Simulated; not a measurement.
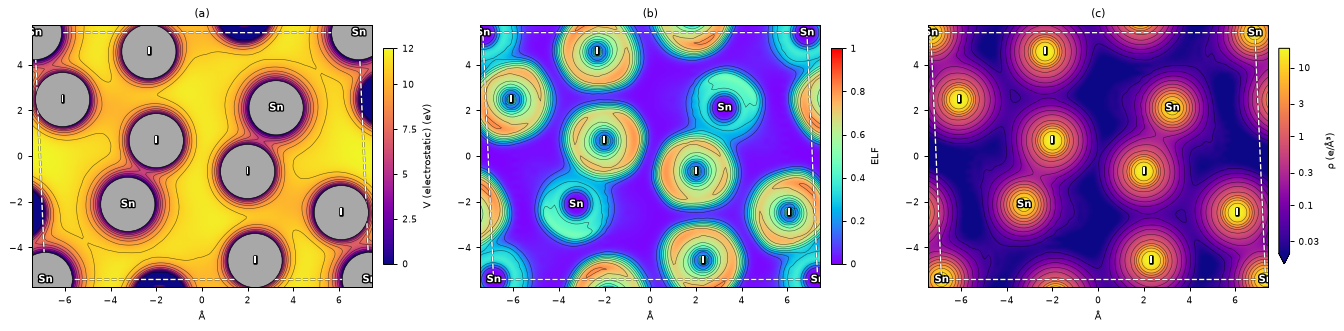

*SnI2. (a) electrostatic potential (local pseudopotential plus Hartree) felt by an electron; (b) electron localisation function; (c) valence pseudo-density on the (010) plane of the conventional cell. Grey discs cover the atomic cores in the potential map.*

Space group C2/m; a structure from a database of computed crystals, not necessarily the ambient phase.

All numbers below come from DFT PBE+D3(BJ), scalar-relativistic, plane waves, PAW.

Input

```
crystal:
  lattice:
    - [4.4910830791, 0.0, 0.0]
    - [-2.2433208905, 7.2760672781, 0.0]
    - [-0.0321619036, -0.3536372884, 11.0961531334]
  atoms:
    - { symbol: Sn, position: [0.0, 0.0, 0.0] }
    - { symbol: Sn, position: [0.2672682, 0.53744765, 0.31166353] }
    - { symbol: Sn, position: [0.7327318, 0.46255235, 0.68833647] }
    - { symbol: I, position: [0.0828257, 0.16546245, 0.73406469] }
    - { symbol: I, position: [0.9171743, 0.83453755, 0.26593531] }
    - { symbol: I, position: [0.35740047, 0.71720874, 0.55959238] }
    - { symbol: I, position: [0.64259953, 0.28279126, 0.44040762] }
    - { symbol: I, position: [0.35556619, 0.71345156, 0.92125074] }
    - { symbol: I, position: [0.64443381, 0.28654844, 0.07874926] }
scf:
  occupations: { method: fixed }
output:
  forces: true
  stress: true
  eigenvalues: true
  write_density: true
  write_potential: true
  elf: true
  volumetric_format: npy
kpoints:
  mp_grid: { grid: [7, 4, 3] }
relax:
  f_tol: 0.003
  max_steps: 80
  cell: { stress_tol: 0.03 }
hamiltonian:
  dispersion: d3bj
```

Launched as:

```sh
dft run input.yaml --threads 4 --pin off --max-ram 16384MiB --backend cpu --events-out ev --progress --plain --runs-dir out
```

Below, planes, directions and counts refer to the conventional cell (a = 14.19 Å, b = 4.42 Å, c = 10.81 Å, α = 89.99°, β = 92.48°, γ = 90.00°).

The fields are those of the relaxed geometry.

What do the fields say about this system?

Answer. The section cuts through Sn and I sites.
Sn–I (3.05 Å): ρ is about 0.27 e/Å³ halfway; the ELF peaks at about 0.75 in the valence shell of I, 1.3 Å from its nucleus, and drops to about 0.25 between the two atoms.
Sn–I (3.17 Å): the density is about 0.21 e/Å³ at the midpoint; the ELF is about 0.40 at the midpoint and 0.30 at its lowest between the atoms.
Between the atoms the lowest density in this plane is 0.008 e/Å³.
The ELF also peaks beside I, away from the bonds: lone-pair regions.
Outside the cores the potential energy rises away from the atoms and is highest about 2.7 Å from the nearest atoms; its zero is arbitrary.

Time and hardware: the PBE+D3(BJ) cell relaxation behind this (9 atoms in its input) needed 2.5 min of wall time on 4 threads of Intel Xeon Platinum 8488C (Sapphire Rapids), with a peak memory of 1.6 GiB. The host was shared, so the time is rough. The program was a development build.
